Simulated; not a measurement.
# How the atoms sit in BiPO₄

BiPO₄, monoclinic, space group P2₁/m (No. 11), a = 4.809 Å, b = 7.231 Å, c = 4.917 Å and β = 97.1°. This is the relaxed structure, by PBE.

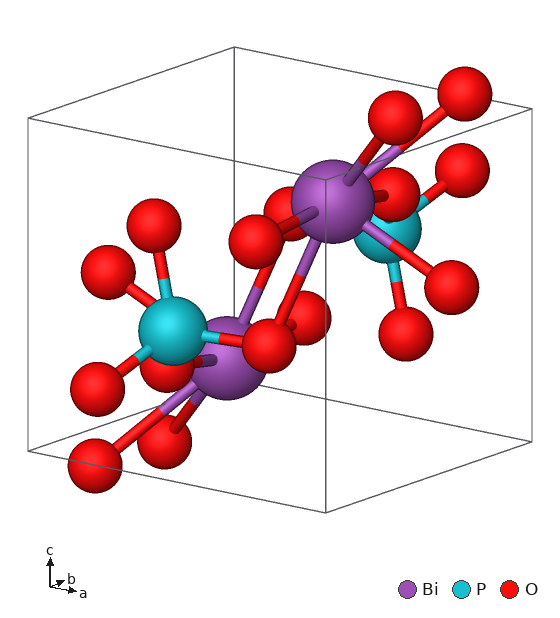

Thin lines mark the conventional cell. Atoms beyond the cell are drawn where they complete the neighbours of those inside.

Around each Bi lie six O, one at 2.22 Å and five at 2.41–2.49 Å. Each P has four O neighbours, 1.54–1.56 Å away, at the corners of a tetrahedron. No two PO₄ tetrahedra have an atom in common. Taken together, the bonds run through the whole crystal in three dimensions.

The conventional cell holds 2 formula units in 169.7 Å³, which makes a density of 5.95 g/cm³. The relaxed cell's volume is 5.2 % larger than the measured one.

The run (cell relaxation, PBE, BiPO4, 12 atoms, k-mesh 6×4×6, cutoff 420 eV) took 99 s on 4 threads of Arm Neoverse V2, shared host.
